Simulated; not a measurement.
**Li9S3N (Pm-3m): S_i (8-fold void), q = +1**

Aim: the structure, spin and electronic states of S_i (8-fold void) in Li9S3N (Pm-3m) with charge +1. The model is a cell of 104 host atoms with 1 S put in.

Calculated with an electronic-structure code; plane-wave PAW DFT, PBEsol; relaxation and single points of a defect supercell at fixed charge in a uniform background.

**1. Set-up**

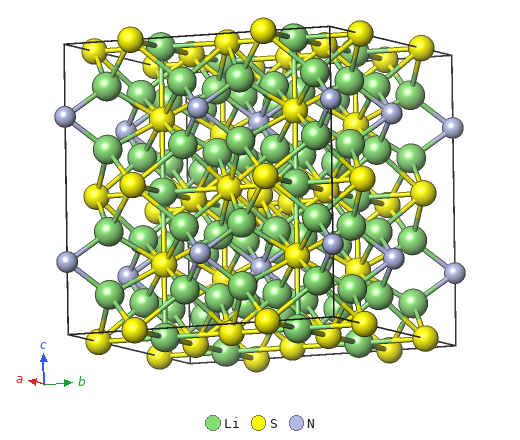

The cell as given, slightly off an axis (lithium green, sulfur yellow, nitrogen light blue). Some periodic images of atoms are drawn too.

The cell holds 105 atoms: 72 Li, 25 S and 8 N. Its edges and angles: a = 10.909 Å, b = 10.909 Å, c = 10.909 Å, α = 90.0°, β = 90.0°, γ = 90.0°. It derives from Li9S3N (space group Pm-3m). Nearest the centre at fractional (0.000, 0.000, 0.250): S105 at 0.00 Å, Li9 at 2.28 Å, Li53 at 2.28 Å, Li34 at 2.28 Å, Li81 at 2.28 Å, Li57 at 2.28 Å, Li30 at 2.28 Å, Li2 at 2.28 Å. The cell carries charge +1.

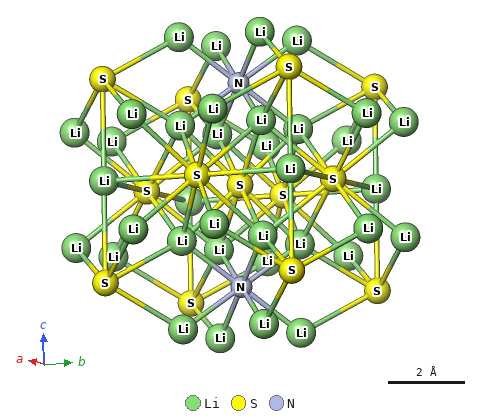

The atoms within 5 Å of the centre.

Screening for the image-charge correction: ε∞ = 4.54, ε0 = 11.18, from a response run on this crystal (DFPT, PBEsol) at that run's own cell.

The cell's shortest repeat is 10.9 Å.

The run is spin-polarised, with the moment locked to 1 μB.

**2. Geometry, PBEsol**

Each atom starts 0.05 Å or so off its site in a random direction: a symmetric start keeps its symmetry, and would miss off-centre moves and Jahn–Teller distortions. Forces are taken at one point at (¼, ¼, ¼). The cell holds 1 electron fewer than the neutral one, with a uniform background that keeps it neutral on the whole. The electron count is odd, so at least one spin is unpaired; this run locks the moment at 1 μB.

qp1_M1.relax/input.yaml

```yaml
crystal:
  lattice:
    - [5.45472802, 0.0, 0.0]
    - [0.0, 5.45472802, 0.0]
    - [0.0, 0.0, 5.45472802]
  atoms:
    - { symbol: Li, position: [0.78303726, 0.21696274, 0.78303726] }
    - { symbol: Li, position: [0.21696274, 0.21696274, 0.21696274] }
    - { symbol: Li, position: [0.78303726, 0.78303726, 0.78303726] }
    - { symbol: Li, position: [0.21696274, 0.78303726, 0.21696274] }
    - { symbol: Li, position: [0.78303726, 0.21696274, 0.21696274] }
    - { symbol: Li, position: [0.78303726, 0.78303726, 0.21696274] }
    - { symbol: Li, position: [0.5, 0.5, 0.5] }
    - { symbol: Li, position: [0.21696274, 0.78303726, 0.78303726] }
    - { symbol: Li, position: [0.21696274, 0.21696274, 0.78303726] }
    - { symbol: S, position: [0.5, 0.5, 0.0] }
    - { symbol: S, position: [0.0, 0.5, 0.5] }
    - { symbol: S, position: [0.5, 0.0, 0.5] }
    - { symbol: "N", position: [0.0, 0.0, 0.0] }
  supercell: [2, 2, 2]
  defects: [{ interstitial: { symbol: S, position: [0.0, 0.0, 0.25] } }]
total_charge: 1
basis:
  ecutwfc: 420
  xc_grid: 2
hamiltonian:
  xc: pbesol
kpoints:
  mp_grid: { grid: [1, 1, 1], shift: [0.25, 0.25, 0.25] }
magnetization:
  spin_polarized: true
  initial_magnetization: 1
  spin_locking: { lock_magnetization: hard }
scf:
  occupations: { method: fixed }
  max_iter: 100
output:
  forces: true
  charged_corrections: { epsilon: 4.54, static_epsilon: 11.18 }
relax:
  f_tol: 0.02
  max_steps: 80
  random_displacement: { amplitude: 0.05, seed: 7155 }
checkpoint:
  write: "../qp1_M1.relax.run"
  compress: false
  write_wavefunctions: true
  write_every: 100000
```

Command:

```console
$ dft run input.yaml --threads 4 --pin off --max-ram 7536MiB --backend cpu --events-out ev --progress --plain --runs-dir out
```

Numbers of over 12 decimals in the logs are rounded to 6 here.

Output:

```text
[... repeated set-up lines and file paths are left out, and long positions are rounded to six places ...]
Engine: dft, aarch64-unknown-linux-gnu
Pseudopotentials: kind: paw
Pseudopotential: Li, paw, valence charge 3, recommended cutoff 420 eV (normal), Li.paw
Pseudopotential: S, paw, valence charge 6, recommended cutoff 420 eV (normal), S.paw
Pseudopotential: N, paw, valence charge 5, recommended cutoff 420 eV (normal), N.paw
Functional definition: PBEsol
  exchange = pbesol_x
  correlation = pbesol_c
Crystal: 105 atoms, lattice volume = 1298.402 Å³
Basis set: ecut = 420 eV, 25413 PW (Γ), exchange–correlation on 150×150×150 points (8 copies of the dense FFT grid, shifted against one another)
Bands: 308, of which v1, the nominal top of the filled ones, is band 203 counted from 1 (202 counted from 0)
Symmetry: 1 space group operations
k-points: 1
Non-local potential: Li, projectors of the file, l = 0: 3, l = 1: 2, l = 2: 1
Non-local potential: S, projectors of the file, l = 0: 2, l = 1: 2, l = 2: 2
Non-local potential: N, projectors of the file, l = 0: 2, l = 1: 2, l = 2: 1
PAW form: soft (Blöchl's): semilocal exchange-correlation on the pseudo side does not see the compensation charge
PAW frozen core: S, regenerated for the run's functional, and the local potential with it (the file was generated under x = pbe(κ = 0.804, μ = 0.219515), c = pbe(β = 0.066725))
PAW frozen core: N, regenerated for the run's functional, and the local potential with it (the file was generated under x = pbe(κ = 0.804, μ = 0.219515), c = pbe(β = 0.066725))
PAW one-centre angular grid: Li, 110 points (default); XC on 64 Gauss nodes
PAW one-centre angular grid: S, 110 points (default); XC on 64 Gauss nodes
PAW one-centre angular grid: N, 110 points (default); XC on 64 Gauss nodes
Initial density: superposition of atomic densities (chi_scale 0.1, normalization cell, long waves kept (reshape's long-wave potential 0.23 eV rms))
Starting moments: Σ|m| = 1 μB on 105 of 105 sites
Initial wavefunctions: pseudopotential atomic-orbital guess
Functional: x = pbesol(κ = 0.804, μ = 0.123457), c = pbesol(β = 0.046)
SCF iter   1: F=—  HF=-39893.455479 eV  |F-HF|=—  |Δ(HF+E_count)|=         —  Δρ=2.35e-2 (↑2.17e-2 ↓2.35e-2)  dr2=6.12e1  dr2_m=9.67e-2  M=1.000 μB ∫|m|=1.007 μB  β_m=0.30  ethr=3.10e-3  ⟨swp⟩=5.0  Hψ=1856  notcnv=0  defer=202
preconditioner: auto → Resta (q_TF=auto, 2.247 Å⁻¹)  ε∞=3.2  [insulator: Δε(μ)=0.248 eV  Ē_g=11.109 eV  n_scr=250 (ndim 8)  ℏωp=16.6 eV  f_vac=0.000  ε∞_Penn≈3.2]
spin=Collinear: Resta preconditioning applied to the charge; magnetization (m = ρ↑ − ρ↓) channel mixes plain (no charge-response kernel on spin).
SCF iter   2: F=—  HF=-39881.123998 eV  |F-HF|=—  |Δ(HF+E_count)|=    1.23e1  Δρ=1.37e-2 (↑1.24e-2 ↓1.37e-2)  dr2=1.75e1  dr2_m=5.57e-2  M=1.000 μB ∫|m|=1.014 μB  β_m=0.43  ethr=3.10e-3  ⟨swp⟩=3.0  Hψ=900  notcnv=0  defer=205
SCF iter   3: F=—  HF=-39878.331533 eV  |F-HF|=—  |Δ(HF+E_count)|=    2.79e0  Δρ=1.11e-2 (↑1.10e-2 ↓1.11e-2)  dr2=9.52e0  dr2_m=1.54e-2  M=1.000 μB ∫|m|=1.043 μB  β_m=0.58  ethr=3.10e-3  ⟨swp⟩=2.5  Hψ=867  notcnv=0  defer=205
SCF iter   4: F=—  HF=-39878.644825 eV  |F-HF|=—  |Δ(HF+E_count)|=   3.13e-1  Δρ=1.09e-2 (↑1.08e-2 ↓1.09e-2)  dr2=1.12e1  dr2_m=5.72e-3  M=1.000 μB ∫|m|=1.062 μB  β_m=0.47  ethr=2.35e-3  ⟨swp⟩=2.0  Hψ=899  notcnv=0  defer=205
SCF iter   5: F=—  HF=-39876.891722 eV  |F-HF|=—  |Δ(HF+E_count)|=    1.75e0  Δρ=5.69e-3 (↑5.65e-3 ↓5.69e-3)  dr2=3.77e0  dr2_m=7.23e-4  M=1.000 μB ∫|m|=1.080 μB  β_m=0.53  ethr=2.35e-3  ⟨swp⟩=2.0  Hψ=684  notcnv=0  defer=206
SCF iter   6: F=—  HF=-39876.748589 eV  |F-HF|=—  |Δ(HF+E_count)|=   1.43e-1  Δρ=4.97e-3 (↑4.92e-3 ↓4.97e-3)  dr2=2.38e0  dr2_m=1.10e-2  M=1.000 μB ∫|m|=1.085 μB  β_m=0.56  ethr=9.31e-4  ⟨swp⟩=2.0  Hψ=467  notcnv=0  defer=206
SCF iter   7: F=—  HF=-39876.619473 eV  |F-HF|=—  |Δ(HF+E_count)|=   1.29e-1  Δρ=4.59e-3 (↑3.83e-3 ↓4.59e-3)  dr2=1.29e0  dr2_m=5.66e-2  M=1.000 μB ∫|m|=1.117 μB  β_m=0.78  ethr=5.88e-4  ⟨swp⟩=1.5  Hψ=633  notcnv=0  defer=204
SCF iter   8: F=—  HF=-39876.709120 eV  |F-HF|=—  |Δ(HF+E_count)|=   8.96e-2  Δρ=5.59e-3 (↑5.59e-3 ↓5.47e-3)  dr2=2.88e0  dr2_m=5.18e-3  M=1.000 μB ∫|m|=1.139 μB  β_m=0.59  ethr=3.19e-4  ⟨swp⟩=2.0  Hψ=570  notcnv=0  defer=205
SCF iter   9: F=—  HF=-39876.605242 eV  |F-HF|=—  |Δ(HF+E_count)|=   1.04e-1  Δρ=4.70e-3 (↑2.47e-3 ↓4.70e-3)  dr2=1.60e-1  dr2_m=1.43e-1  M=1.000 μB ∫|m|=2.261 μB  β_m=0.80  ethr=3.19e-4  ⟨swp⟩=1.0  Hψ=632  notcnv=0  defer=202
SCF iter  10: F=—  HF=-39876.665321 eV  |F-HF|=—  |Δ(HF+E_count)|=   6.01e-2  Δρ=3.99e-3 (↑3.02e-3 ↓3.99e-3)  dr2=5.65e-2  dr2_m=1.38e-1  M=1.000 μB ∫|m|=2.548 μB  β_m=0.58  ethr=3.95e-5  ⟨swp⟩=2.5  Hψ=679  notcnv=0  defer=204
SCF iter  11: F=—  HF=-39876.715313 eV  |F-HF|=—  |Δ(HF+E_count)|=   5.00e-2  Δρ=3.03e-3 (↑2.38e-3 ↓3.03e-3)  dr2=4.98e-2  dr2_m=7.64e-2  M=1.000 μB ∫|m|=2.502 μB  β_m=0.18  ethr=1.39e-5  ⟨swp⟩=3.0  Hψ=682  notcnv=0  defer=207
SCF iter  12: F=—  HF=-39876.743553 eV  |F-HF|=—  |Δ(HF+E_count)|=   2.82e-2  Δρ=2.27e-3 (↑2.27e-3 ↓2.14e-3)  dr2=4.12e-2  dr2_m=4.72e-2  M=1.000 μB ∫|m|=2.545 μB  β_m=0.11  ethr=1.23e-5  ⟨swp⟩=3.0  Hψ=790  notcnv=0  defer=207
SCF iter  13: F=—  HF=-39876.775999 eV  |F-HF|=—  |Δ(HF+E_count)|=   3.24e-2  Δρ=1.66e-3 (↑1.66e-3 ↓1.23e-3)  dr2=3.33e-2  dr2_m=1.78e-2  M=1.000 μB ∫|m|=2.639 μB  β_m=0.11  ethr=1.02e-5  ⟨swp⟩=3.0  Hψ=791  notcnv=0  defer=207
SCF iter  14: F=—  HF=-39876.787431 eV  |F-HF|=—  |Δ(HF+E_count)|=   1.14e-2  Δρ=1.29e-3 (↑9.31e-4 ↓1.29e-3)  dr2=3.11e-2  dr2_m=9.28e-3  M=1.000 μB ∫|m|=2.804 μB  β_m=0.35  ethr=8.23e-6  ⟨swp⟩=3.0  Hψ=875  notcnv=0  defer=207
SCF iter  15: F=—  HF=-39876.793368 eV  |F-HF|=—  |Δ(HF+E_count)|=   5.94e-3  Δρ=3.44e-4 (↑3.44e-4 ↓1.90e-4)  dr2=2.26e-3  dr2_m=3.82e-4  M=1.000 μB ∫|m|=2.754 μB  β_m=0.53  ethr=7.69e-6  ⟨swp⟩=3.0  Hψ=791  notcnv=0  defer=207
SCF iter  16: F=—  HF=-39876.792515 eV  |F-HF|=—  |Δ(HF+E_count)|=   8.53e-4  Δρ=2.35e-4 (↑2.35e-4 ↓1.03e-4)  dr2=1.18e-3  dr2_m=1.50e-4  M=1.000 μB ∫|m|=2.762 μB  β_m=0.69  ethr=5.59e-7  ⟨swp⟩=2.0  Hψ=777  notcnv=0  defer=204
SCF iter  17: F=—  HF=-39876.792560 eV  |F-HF|=—  |Δ(HF+E_count)|=   4.50e-5  Δρ=9.08e-5 (↑9.08e-5 ↓7.64e-5)  dr2=4.25e-4  dr2_m=2.98e-5  M=1.000 μB ∫|m|=2.773 μB  β_m=0.62  ethr=2.92e-7  ⟨swp⟩=2.0  Hψ=678  notcnv=0  defer=204
SCF iter  18: F=—  HF=-39876.792525 eV  |F-HF|=—  |Δ(HF+E_count)|=   3.53e-5  Δρ=5.14e-5 (↑3.61e-5 ↓5.14e-5)  dr2=6.58e-5  dr2_m=1.19e-5  M=1.000 μB ∫|m|=2.774 μB  β_m=0.71  ethr=1.05e-7  ⟨swp⟩=2.0  Hψ=675  notcnv=0  defer=205
[...]
relax step   2: F+E_penalty+E_count = -39877.83668820 eV  Δ(F+E_penalty+E_count) = -1.044e0 eV  max|allowed force component| = 5.537e-1 eV/Å  Δτ_max = 0.1211 Å  (8 SCF iters, dr2 threshold 1.00e-4 eV, accepted)
relax step   3: F+E_penalty+E_count = -39878.09218267 eV  Δ(F+E_penalty+E_count) = -2.555e-1 eV  max|allowed force component| = 8.750e-2 eV/Å  Δτ_max = 0.0882 Å  (9 SCF iters, dr2 threshold 1.92e-5 eV, accepted)
relax step   4: F+E_penalty+E_count = -39878.09443423 eV  Δ(F+E_penalty+E_count) = -2.252e-3 eV  max|allowed force component| = 2.502e-2 eV/Å  Δτ_max = 0.0246 Å  (8 SCF iters, dr2 threshold 4.78e-7 eV, accepted)
SCF iter   1: F=—  HF=-39878.097256 eV  |F-HF|=—  |Δ(HF+E_count)|=         —  Δρ=2.10e-4 (↑1.93e-4 ↓2.10e-4)  dr2=2.03e-3  dr2_m=6.12e-5  M=1.000 μB ∫|m|=2.816 μB  β_m=0.30  ethr=8.56e-6  ⟨swp⟩=4.5  Hψ=998  notcnv=0  defer=207
SCF iter   2: F=—  HF=-39878.097056 eV  |F-HF|=—  |Δ(HF+E_count)|=   2.00e-4  Δρ=1.38e-4 (↑1.22e-4 ↓1.38e-4)  dr2=6.16e-4  dr2_m=3.33e-5  M=1.000 μB ∫|m|=2.816 μB  β_m=0.44  ethr=5.01e-7  ⟨swp⟩=2.0  Hψ=673  notcnv=0  defer=207
SCF iter   3: F=—  HF=-39878.097054 eV  |F-HF|=—  |Δ(HF+E_count)|=   1.02e-6  Δρ=7.18e-5 (↑7.18e-5 ↓6.36e-5)  dr2=2.18e-4  dr2_m=1.02e-5  M=1.000 μB ∫|m|=2.816 μB  β_m=0.47  ethr=1.52e-7  ⟨swp⟩=2.0  Hψ=675  notcnv=0  defer=202
SCF iter   4: F=—  HF=-39878.097060 eV  |F-HF|=—  |Δ(HF+E_count)|=   5.73e-6  Δρ=5.21e-5 (↑5.21e-5 ↓2.59e-5)  dr2=1.14e-4  dr2_m=4.50e-6  M=1.000 μB ∫|m|=2.816 μB  β_m=0.40  ethr=5.39e-8  ⟨swp⟩=2.0  Hψ=675  notcnv=0  defer=202
SCF iter   5: F=—  HF=-39878.097050 eV  |F-HF|=—  |Δ(HF+E_count)|=   1.07e-5  Δρ=1.03e-5 (↑1.03e-5 ↓9.45e-6)  dr2=5.96e-6  dr2_m=1.79e-7  M=1.000 μB ∫|m|=2.816 μB  β_m=0.51  ethr=2.83e-8  ⟨swp⟩=2.0  Hψ=631  notcnv=0  defer=202
SCF iter   6: F=—  HF=-39878.096141 eV  |F-HF|=—  |Δ(HF+E_count)|=   9.08e-4  Δρ=3.96e-6 (↑3.96e-6 ↓3.82e-6)  dr2=7.14e-7  dr2_m=2.10e-8  M=1.000 μB ∫|m|=2.816 μB  β_m=0.56  ethr=1.47e-9  ⟨swp⟩=2.0  Hψ=675  notcnv=0  defer=202
SCF iter   7: F=—  HF=-39878.096141 eV  |F-HF|=—  |Δ(HF+E_count)|=   1.17e-7  Δρ=1.98e-6 (↑1.86e-6 ↓1.98e-6)  dr2=1.41e-7  dr2_m=4.86e-9  M=1.000 μB ∫|m|=2.816 μB  β_m=0.59  ethr=1.76e-10  ⟨swp⟩=2.0  Hψ=675  notcnv=0  defer=202
iter 8 did not close the SCF: its close was put off for a magnetic moment that had not settled (scf_convergence_deferred on its scf_iter line)
SCF iter   8: F=-39878.096141 eV  HF=-39878.096141 eV  |F-HF|=4.02e-9  |Δ(HF+E_count)|=   4.46e-8  Δρ=7.96e-7 (↑6.39e-7 ↓7.96e-7)  dr2=1.61e-8  dr2_m=1.51e-9  M=1.000 μB ∫|m|=2.816 μB  β_m=0.67  ethr=2.47e-11  ⟨swp⟩=3.0  Hψ=1290  notcnv=0
SCF iter   9: F=-39878.096141 eV  HF=-39878.096141 eV  |F-HF|=1.28e-9  |Δ(HF+E_count)|=   9.51e-9  Δρ=2.65e-7 (↑1.98e-7 ↓2.65e-7)  dr2=2.50e-9  dr2_m=1.85e-10  M=1.000 μB ∫|m|=2.816 μB  ethr=3.97e-12  ⟨swp⟩=1.0  Hψ=1369  notcnv=0
SCF 5 converged in 9 iterations: F = -39878.096141 eV  dr2 = 2.50e-9
relax step   5: F+E_penalty+E_count = -39878.09614149 eV  Δ(F+E_penalty+E_count) = -1.707e-3 eV  max|allowed force component| = 1.068e-2 eV/Å  Δτ_max = 0.0137 Å  (9 SCF iters, accepted)
NSCF: frozen V_eff on 1 k-points
the band table was solved once a step of the walk had ended and its energy, with any forces and stress, was formed, with the checks that follow a solve (2981 applications of the Hamiltonian). They found nothing against the state; [...]
SCF converged after 9 iterations
Stability checked in part: among states of this total moment the steps that led to this state did not find it unstable. No probe was made; neither looks for a lower state of another moment (fixed_total_moment; see scf.lower_state_search)
Magnetization: 1.0000 μB (203.0000 up, 202.0000 down)
Absolute magnetization: 2.8135 μB (∫|ρ↑−ρ↓|, with the PAW one-centre terms)
Spin contamination: 0.9768 ħ² per cell (⟨S²⟩ above its minimum at these occupations)
Per-site moments (μB) at R_I (Å): [(0.00143831, 0.844386), (0.00150802, 0.879430), (0.000196827, 0.842108), [... 102 left out ...]
Free energy (F): -39878.096141 eV
Harris-Foulkes:  -39878.096141 eV  (|F-HF|=1.28e-9)
Internal energy: -39878.096141 eV  (E = F + TS)
E sigma→0 (E₀):  -39878.096141 eV
Fermi energy:    4.054806 (↑ 3.966351, ↓ 4.054806) eV
--- Per-component energies (eV) ---
  E_band       = -5906.024924
  E_kinetic    = 5357.222689
  E_local      = -12739.096512  (includes V_loc(G=0)·N_el)
  E_nonlocal   = -1304.405684
  E_hartree    = 3872.500287
  E_xc         = -3690.912528
  E_vxc        = -3847.616342  (∫ρ·V_xc dr)
  E_paw        = -16994.673668  (= ΣΔE_a)
  E_vpaw       = -1117.132262  (= ΣTr[D̂ρ^β])
  E_aug_tail   = 0.002038  (compensation charges beyond the density's cutoff)
  E_ewald      = -14380.506287
  E_core_change = 1.773523  (= ΣΔE_core)
  E_smearing   = -0.000000  (= −TS)
  E_closure    = 0.000000  (closes the sum)
  E_deformation_potential = 14.221797  (in the stress; not in F)
  Σ components = -39878.096141   (vs F -39878.096141, Δ=0.00e0)
--- Forces (eV/Å), atoms counted from 1 ---
  atom   1  Li    -0.00006577     0.00262503    -0.00042821
  atom   2  Li    -0.00300912     0.00072852     0.00339943
  [... 6 atoms left out ...]
  atom   9  Li     0.00564732     0.00598554     0.00536759
  [... 20 atoms left out ...]
  atom  30  Li     0.00486253    -0.00559016    -0.00303598
  [... 3 atoms left out ...]
  atom  34  Li    -0.00348368    -0.00151362    -0.00287482
  [... 2 atoms left out ...]
  atom  37  S     -0.00051718     0.00147980    -0.00402930
  [... 15 atoms left out ...]
  atom  53  Li    -0.00286678     0.00167070    -0.00058359
  [... 3 atoms left out ...]
  atom  57  Li     0.00407748    -0.00003913     0.00805998
  [... 23 atoms left out ...]
  atom  81  Li     0.00360148     0.00142745    -0.00682556
  [... 2 atoms left out ...]
  atom  84  Li    -0.00669507    -0.00428677    -0.00403919
  [... 20 atoms left out ...]
  atom 105  S     -0.00737944     0.00046508     0.00106997
  max |Σ_I F_I| component: 6.14e-6 eV/Å
--- Charged-cell corrections in eV (Makov–Payne, q = +1.000 e, ε = 11.180) ---
  F (periodic)     = -39878.096141  (uncorrected; the corrections below are reported, never added to it)
  E_corr1          = +0.167487  (monopole, q²α_M/2εL)
  F Makov-Payne    = -39877.928654  (F + E_corr1; no measured alignment; for a localised charge, not one spread in a band: unchecked)
  no potential alignment in this run, which stands beside a crystal: run the host's input off dft write-host-input, and read the two finished runs by dft place-levels (neither reads a slab, a wire or a sheet, whose cell leaves a vacuum)
--- Band table (eV) ---
  k-point 0 ↑: bands = ["-41.3666", "-41.3653", "-41.3641", "-41.3622", [... 300 left out ...] "11.9596", "11.9828", "12.0005", "12.0208"]
  k-point 0 ↓: bands = ["-41.3671", "-41.3657", "-41.3643", "-41.3625", [... 300 left out ...] "11.9689", "11.9893", "12.0134", "12.0334"]
--- Relaxed structure (5 steps of the walk, 5 accepted, 0 SCFs on fresh bases) ---
  F+E_penalty+E_count = -39878.09614149 eV   max|allowed force component| = 1.068e-2 eV/Å
  atoms:
    - { symbol: Li, position: [0.393055, 0.109883, 0.393795] }
    - { symbol: Li, position: [0.112644, 0.113107, 0.100728] }
    [... 6 atoms left out ...]
    - { symbol: Li, position: [0.111745, 0.112013, 0.398037] }
    [... 20 atoms left out ...]
    - { symbol: Li, position: [0.112542, 0.887546, 0.101601] }
    [... 3 atoms left out ...]
    - { symbol: Li, position: [0.112639, 0.887348, 0.399150] }
    [... 2 atoms left out ...]
    - { symbol: S, position: [7.748279154581496e-5, 0.737216, 0.250921] }
    [... 15 atoms left out ...]
    - { symbol: Li, position: [0.887136, 0.112361, 0.399013] }
    [... 3 atoms left out ...]
    - { symbol: Li, position: [0.886888, 0.112317, 0.101243] }
    [... 23 atoms left out ...]
    - { symbol: Li, position: [0.886872, 0.886745, 0.399886] }
    [... 2 atoms left out ...]
    - { symbol: Li, position: [0.888006, 0.887665, 0.102476] }
    [... 20 atoms left out ...]
    - { symbol: S, position: [-4.5535433322687204e-5, -0.000133, 0.250267] }
```

Run time: 4.3 min. Hardware: 4 threads of Arm Neoverse V2, shared host; peak memory 4.1 GiB.

(Continued in part 2 of 2.)

[Logs are printed without paths, hosts, clocks, repeated set-up lines and the standing remarks that a program may print on its own settings, such as how far it seeks lower states.]

[Hosts, paths, dates, database ids (printed as entryN), source tags and the programs' standing remarks are cut or masked in the printed files.]

[A defect's name tells the site on which it was built; relaxed atoms can leave that site.]

[For some hosts the program warned that the k-mesh of the response run may be too coarse for force constants and the static dielectric constant; such warnings are not shown here.]
